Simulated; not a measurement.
# The substitutional impurity Tl_Li in LiF (Fm-3m) at charge −1, part 2 of 2

One charge state (−1) of a substitutional impurity in LiF (Fm-3m), run in a cell of 54 host atoms with 1 Li taken out and 1 Tl put in.

Plane-wave PAW DFT, PBEsol; relaxation and single points of a defect supercell at fixed charge in a uniform background.

So far: The structure; Relaxing the atoms, PBEsol.

### 2. Relaxing the atoms, PBEsol (continued)

Level of this step: plane-wave PAW DFT, PBEsol; relaxation of all atoms of a defect supercell at fixed charge in a uniform background; PAW set soft_1.

Relaxation path:

```tsv
step	energy less that of the first step (eV)	largest force component (eV/Å)
1	0.0000	8.9605
2	-6.4419	4.0465
3	-9.2423	1.0515
4	-9.4709	1.0492
5	-9.7054	0.0991
6	-9.7216	0.0725
7	-9.7376	0.0173
```

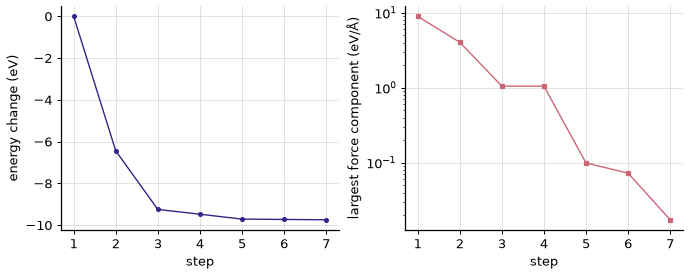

Energy and largest force along the relaxation.

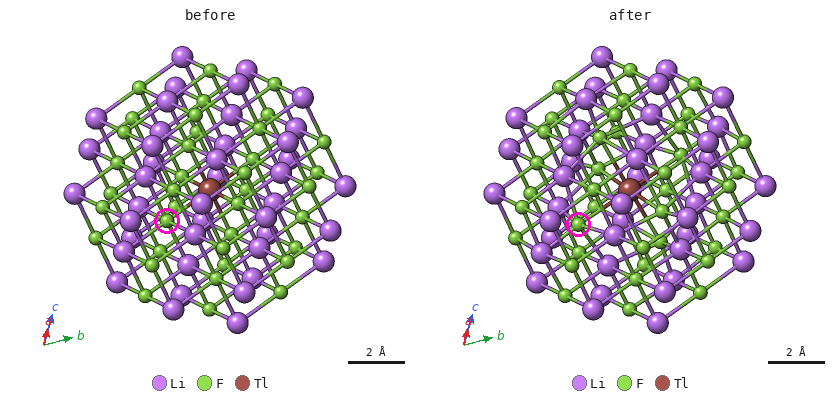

Before and after: the atoms that start within 5 Å of the centre. F44, which moves most, is ringed if it is among them.

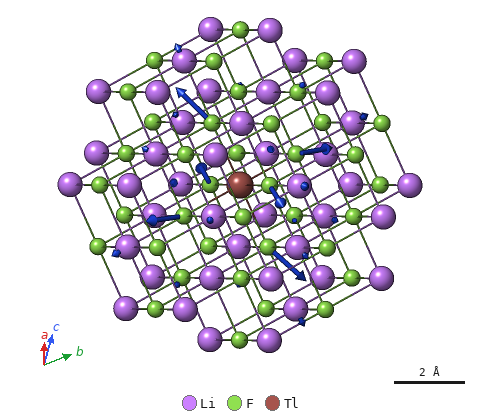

Displacements in the relaxation from the typed sites near the centre, exaggerated, the mean shift taken out; the longest in the cell stands for 0.45 Å.

The atoms that moved most (Å, from the sites as typed, ahead of the random displacement, the mean shift of all atoms taken out):

```tsv
atom	dx	dy	dz	length
F44	-0.403	0.149	0.127	0.448
F32	0.140	-0.400	0.140	0.446
F50	-0.135	-0.142	0.398	0.444
F34	0.395	-0.138	-0.141	0.441
F46	-0.116	0.402	-0.139	0.441
F28	0.148	0.121	-0.395	0.439
Li11	-0.006	0.103	0.005	0.103
Li7	-0.102	0.000	0.004	0.102
```

The largest force component ends at 0.0173 eV/Å, within the tolerance of 0.02 eV/Å. The energy fell by 9.74 eV, counted from the randomly displaced start.

Neighbours of Tl51 at the end:

```tsv
atom	distance (Å)
F50	2.406
F44	2.406
F32	2.408
F28	2.410
F34	2.414
F46	2.415
Li33	2.840
Li45	2.842
Li49	2.843
Li53	2.844
Li39	2.850
Li15	2.850
Li13	2.892
Li9	2.900
```

### 3. Single point on the relaxed structure

The relaxed structure is kept and the sampling changed to a 2×2×2 shifted mesh. This run also reports how far each state near the gap is spread, and the spin density at the nuclei.

The sampling is now a 2×2×2 shifted mesh.

qm1_M1.point/input.yaml

```yaml
crystal:
  checkpoint: "../qm1_M1.relax.run"
  host: checkpoint
total_charge: -1
basis:
  ecutwfc: 420
  xc_grid: 2
hamiltonian:
  xc: pbesol
  pseudopotentials: { kind: paw, paw: { folder: soft_1 }, xc_functional: pbe }
kpoints:
  mp_grid: { grid: [2, 2, 2], shift: [0.5, 0.5, 0.5] }
magnetization:
  spin_polarized: true
  initial_magnetization: 1
  spin_locking: { lock_magnetization: hard }
scf:
  occupations: { method: fermi_dirac, width: 0.01 }
  max_iter: 60
output:
  forces: true
  eigenvalues: true
  charged_corrections:
    epsilon: 2.09
    static_epsilon: 9.46
    defect_position: [0.666667, 0.666667, 0.333333]
  eigenstates: { localisation: true }
  populations: true
  efg: {}
  band_densities: [{ bands: [v1, v1] }, { bands: [c1, c1] }]
  write_density: true
  write_potential: true
  volumetric_format: npy
  elf: true
checkpoint:
  read: "../qm1_M1.relax.run"
  write: "../qm1_M1.point.run"
  compress: false
  write_wavefunctions: false
  write_every: 100000
```

Run with:

```console
$ dft run input.yaml --threads 4 --pin off --max-ram 7536MiB --backend cpu --events-out ev --progress --plain --runs-dir out
```

Numbers of over 12 decimals in the logs are rounded to 6 here.

What it wrote:

```text
[...]
crystal.checkpoint: the structure is that of <dir>, a `relax` run, at its step 7: its result, under pbesol at a charge of -1 e; 54 atoms read, 0 with a starting moment; crystal.structure_sha256 for this input is
Tl: output.efg is read without spin–orbit coupling, which moves field gradients at and beside such atoms by some per cent and up to a factor of two; PAW files take it under magnetization.noncollinear and magnetization.spin_orbit
[...]
Crystal: 54 atoms, lattice volume = 434.138 Å³
Basis set: ecut = 420 eV, 8441 PW (Γ), exchange–correlation on 120×120×120 points (8 copies of the dense FFT grid, shifted against one another)
Bands: 195, of which v1, the nominal top of the filled ones, is band 141 counted from 1 (140 counted from 0)
Symmetry: 1 space group operations
[...]
k-points: 4 of 8 (time reversal used)
[...]
Stability of the state it starts from, as read at its close in the collinear treatment: not read negative (Ritz values of 1 − χ₀K, real part plus size of imaginary part, from 0.99 to 1.1, by its mixing steps under no symmetry); [...]
Starting moments: Σ|m| = 1 μB on 54 of 54 sites; this step starts from the density that it was given
[...]
iter 1 solved again at ethr=9.41e-7 eV; its pass at ethr=3.10e-3 eV (dr2=2.64e-3 eV) is discarded
[...]
SCF iter   8: F=-38255.346309 eV  HF=-38255.346309 eV  |F-HF|=1.02e-10  |Δ(HF+E_count)|=   1.03e-9  Δρ=2.09e-7 (↑2.09e-7 ↓1.64e-7)  dr2=5.11e-10  dr2_m=1.49e-11  M=1.000 μB ∫|m|=1.028 μB  ethr=2.20e-12  ⟨swp⟩=5.5  Hψ=5668  notcnv=0
SCF 1 converged in 8 iterations: F = -38255.346309 eV  dr2 = 5.11e-10
[...]
SCF converged after 8 iterations
[...]
Magnetization: 1.0000 μB (141.0000 up, 140.0000 down)
Absolute magnetization: 1.0401 μB (∫|ρ↑−ρ↓|, with the PAW one-centre terms)
[...]
Per-site moments (μB) at R_I (Å): [(0.000285636, 0.706891), (0.000948732, 0.806949), (0.000377042, 0.814332), [... 51 left out ...]
Free energy (F): -38255.346309 eV
[...]
Internal energy: -38255.346309 eV  (E = F + TS)
E sigma→0 (E₀):  -38255.346309 eV
Fermi energy:    9.810104 (↑ 9.976930, ↓ 7.746257) eV
[...]
--- Forces (eV/Å), atoms counted from 1 ---
  atom   1  Li     0.01218312     0.00183025    -0.00175988
  atom   2  F      0.00431302     0.00339275     0.01036531
  [... 25 atoms left out ...]
  atom  28  F      0.00338862     0.02436844    -0.03824680
  [... 3 atoms left out ...]
  atom  32  F      0.00135966    -0.02893871     0.01019184
  atom  33  Li    -0.01303594     0.00556722     0.01122060
  atom  34  F      0.02857160    -0.01306634    -0.00364698
  [... 4 atoms left out ...]
  atom  39  Li    -0.02137498     0.01293065    -0.02169567
  [... 4 atoms left out ...]
  atom  44  F     -0.02924394     0.00104365     0.01907905
  [... 1 atom left out ...]
  atom  46  F     -0.02781526     0.02305502    -0.00489566
  [... 3 atoms left out ...]
  atom  50  F     -0.00939267    -0.00426820     0.04449497
  atom  51  Tl     0.01108110     0.00594032    -0.00496353
  [... 1 atom left out ...]
  atom  53  Li     0.00146711    -0.01332656     0.01830666
  [... 1 atom left out ...]
  max |Σ_I F_I| component: 5.11e-7 eV/Å
--- PAW observables at the nuclei: V_zz in 10²¹ V/m², potentials from the cell's mean, atoms counted from 1 ---
  [... 54 lines on atoms farther from the defect left out ...]
  atom  28  F  V_zz =    -2.959416   η = 0.0489   by run symmetry: allowed
            electrostatic potential = -736.472374 V   contact ρ = 3116.285690 e/Å³   contact ρ_s (e/Å³): all electrons +0.621753, valence +0.684681
  [... 6 lines on atoms farther from the defect left out ...]
  atom  32  F  V_zz =    -2.975921   η = 0.0521   by run symmetry: allowed
[...]
atom  33  Li V_zz =    -0.048615   η = 0.7869   by run symmetry: allowed
[...]
atom  34  F  V_zz =    -2.964152   η = 0.0476   by run symmetry: allowed
[...]
atom  39  Li V_zz =    -0.048029   η = 0.6722   by run symmetry: allowed
[...]
atom  44  F  V_zz =    -3.030473   η = 0.0401   by run symmetry: allowed
[...]
atom  46  F  V_zz =    -3.015867   η = 0.0515   by run symmetry: allowed
[...]
atom  50  F  V_zz =    -3.007233   η = 0.0443   by run symmetry: allowed
[...]
atom  51  Tl V_zz =   -97.596739   η = 0.0041   by run symmetry: allowed
[...]
atom  53  Li V_zz =    -0.047002   η = 0.8130   by run symmetry: allowed
[...]
--- Charged-cell corrections in eV (Makov–Payne, q = -1.000 e, ε = 2.090 of the electrons, 9.460 with the ions) ---
[...]
E_corr1          = +1.314032  (monopole, q²α_M/2εL)
  F Makov-Payne    = n/a  (the rows are of the electrons' constant alone; dft place-levels tells what screens the charge)
[...]
--- Band table (eV; the first three rows and the last of 8) ---
[...]
[... further k-points left out ...]
--- Löwdin populations: 54 sites ---
  site symbol       q [e]    m [muB]
     0     Li      2.2220     0.0008
     1      F      7.7219     0.0008
  [... 25 atoms left out ...]
    27      F      7.6765     0.0189
  [... 3 atoms left out ...]
    31      F      7.6762     0.0192
    32     Li      2.2297     0.0182
    33      F      7.6769     0.0191
  [... 4 atoms left out ...]
    38     Li      2.2297     0.0183
  [... 4 atoms left out ...]
    43      F      7.6763     0.0194
  [... 1 atom left out ...]
    45      F      7.6772     0.0193
  [... 3 atoms left out ...]
    49      F      7.6761     0.0193
    50     Tl     13.3238     0.6637
  [... 1 atom left out ...]
    52     Li      2.2297     0.0180
  [... 1 atom left out ...]
  spilling = 0.005943 (of n_electrons = 281.000000)
--- Band densities, each state counted as filled ---
  window                                       electrons  max residual (eV)  cut levels
  bands: [v1, v1]                    1.000000 + 1.000000             1.7e-4           0
  bands: [c1, c1]                    1.000000 + 1.000000             9.0e-5           0
```

It took 77 s on 4 threads of Arm Neoverse V1, shared host; peak memory 2 GiB.

Under PBEsol at a 2×2×2 shifted mesh the largest force component on this structure is 0.04 eV/Å.

States next to the filling edge at the first k-point, on the run's own zero (eigenstates.tsv). The participation number counts the atoms that a state is spread over, of 54; bands count from 0.

```tsv
spin	band	energy (eV)	occupation	participation	largest share on	share
down	134	1.994	1.00	12.7	F34	0.12
down	135	2.040	1.00	13.9	F12	0.11
down	136	2.043	1.00	12.9	F2	0.12
down	137	2.241	1.00	9.7	F32	0.17
down	138	2.248	1.00	9.6	F44	0.18
down	139	5.184	1.00	5.2	Tl51	0.39
down	140	10.186	0.00	11.4	Tl51	0.24
down	141	10.809	0.00	10.7	Tl51	0.25
down	142	10.819	0.00	10.7	Tl51	0.25
down	143	11.319	0.00	43.0	F6	0.05
down	144	12.283	0.00	48.0	Li5	0.03
up	135	2.005	1.00	14.5	F12	0.11
up	136	2.010	1.00	11.7	F42	0.13
up	137	2.196	1.00	10.0	F32	0.17
up	138	2.202	1.00	9.9	F44	0.17
up	139	4.952	1.00	5.6	Tl51	0.37
up	140	9.320	1.00	10.5	Tl51	0.25
up	141	10.628	0.00	10.6	Tl51	0.25
up	142	10.637	0.00	10.6	Tl51	0.25
up	143	11.292	0.00	42.9	F6	0.05
up	144	12.234	0.00	45.3	F26	0.04
up	145	12.310	0.00	44.4	F52	0.04
```

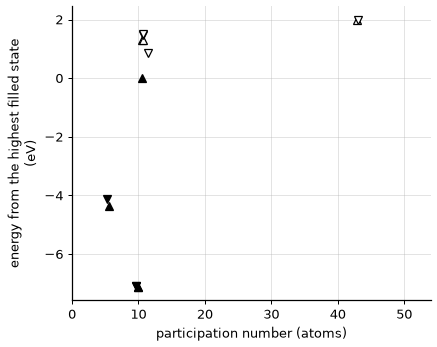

States next to the filling edge at the first k-point: energy against spread. Filled marks are occupied, open marks empty; triangles up and down are the spins.

Under PBEsol at the first k-point of a 2×2×2 shifted mesh, the highest filled state is spin up, spread over 10 of 54 atoms, and the lowest empty one, 0.87 eV above it, is spin down, spread over 11 of 54 atoms.

Valence electrons by atom (Löwdin), nearest atoms first, with the excess over far atoms of the same element, which can also hold differences between inequivalent host sites (the log counts sites from 0):

```tsv
atom	distance from the centre (Å)	electrons	excess
Tl51	0.02	13.324	-
F34	2.40	7.677	-0.045
F28	2.41	7.677	-0.045
F32	2.41	7.676	-0.046
F50	2.41	7.676	-0.046
F46	2.41	7.677	-0.045
F44	2.42	7.676	-0.045
Li53	2.83	2.230	0.007
```

The largest moments in the atoms' spheres: Tl51 0.06, F44 0.02, F50 0.02, F46 0.02, F32 0.02, F34 0.02 μB.

Contact couplings A = (2/3) μ0 ge μB gN μN ρs / (2S h), for each element's most abundant magnetic isotope:

```tsv
atom	isotope	distance from the centre (Å)	contact spin density (e/Å³)	A (MHz)
Tl51	205Tl	0.02	-10.9	-4240.8
F46	19F	2.41	0.646	402.8
F34	19F	2.40	0.641	399.8
F50	19F	2.41	0.639	398.3
F32	19F	2.41	0.637	397.2
F44	19F	2.42	0.635	396.1
F28	19F	2.41	0.622	387.6
F26	19F	3.54	0.549	342.4
F52	19F	3.53	0.536	334.3
Li49	7Li	2.85	0.115	29.6
```

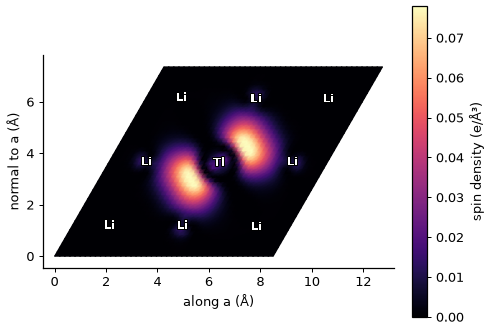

Spin density in the ac plane at fractional y = 0.667, through the centre, with atoms of Li and Tl within 0.45 Å of it.

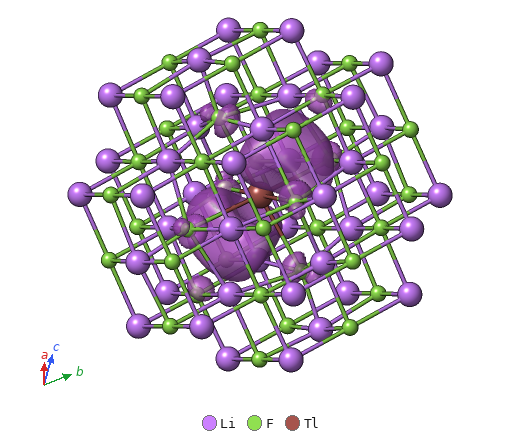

Surface of spin density = 0.016 e/Å³, which holds about 70 % of the integral of its size. Atoms within 5.5 Å of the centre are drawn.

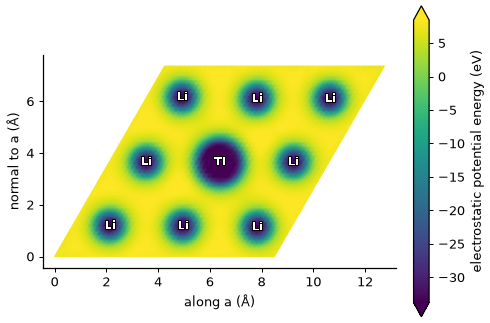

Electrostatic potential energy in the ac plane at fractional y = 0.667, through the centre, with atoms of Li and Tl within 0.45 Å of it. With pseudopotentials it is smooth inside the atoms' cores, unlike the true potential.

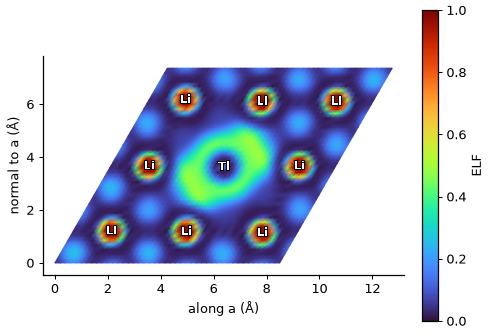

ELF in the ac plane at fractional y = 0.667, through the centre, with atoms of Li and Tl within 0.45 Å of it. It is the smooth field of the valence electrons, not physical close to the nuclei.

From the caveats of place-levels on the PBEsol run of this state at a 2×2×2 shifted mesh, each cut to its opening words:

- charge −1 (1 μB): its alignment with the host at atomic sites is doubtful: the cell is too small to show whether the defect's potential has decayed: take a larger one

### 4. Results

```
charge                                                                 : −1
total moment                                                           : 1.00 μB, locked in the input
energy gained in the first finished relaxation of this state as set up : 9.74 eV, from the randomly displaced start
largest displacement from the ideal sites                              : 0.45 Å
neighbours of Tl51                                                     : F 2.41, F 2.41, F 2.41, F 2.41, F 2.41, F 2.41 Å
correction by place-levels, image charge and alignment (PBEsol)        : -0.40 eV
move of Tl51 off its site                                              : 0.01 Å
highest filled state at the first k-point                              : spin up, spread over 10 of 54 atoms
lowest empty state at the first k-point                                : 0.87 eV above it, spin down, spread over 11 of 54 atoms
largest contact hyperfine coupling                                     : -4241 MHz (205Tl, Tl51)
```

At charge −1 the cell relaxes by 9.74 eV from its start (a figure that depends in part on that start) in its first finished relaxation; after the last one (PBEsol) atoms stand up to 0.45 Å from the ideal sites; at the first k-point the highest filled state is spread over 10 of 54 atoms and the lowest empty one lies 0.87 eV above it. place-levels (PBEsol) holds charge −1 at 1 μB, and puts (0/−1) at 8.43 eV above the valence top, with a gap of 9.06 eV. The energy fell by 9.738 eV from the randomly displaced start; against the sites as typed, F44 ends farthest off, by 0.45 Å, once the mean shift is taken out. Against a neutral run at the same places, place-levels reads the difference in charge as narrow (0.96 Å where it is widest against the cell, wide from 1.20 Å); the carrier so read can be that of either run. Limits: the images are only 8.5 Å apart; PBEsol makes the gap too small and tends to spread out bound carriers; spin–orbit coupling, which can matter with heavy atoms, is left out.

[Logs are printed without paths, hosts, clocks, repeated set-up lines and the standing remarks that a program may print on its own settings, such as how far it seeks lower states.]

[Hosts, paths, dates, database ids (printed as entryN), source tags and the programs' standing remarks are cut or masked in the printed files.]

[A defect's name tells the site on which it was built; relaxed atoms can leave that site.]

[For some hosts the program warned that the k-mesh of the response run may be too coarse for force constants and the static dielectric constant; such warnings are not shown here.]
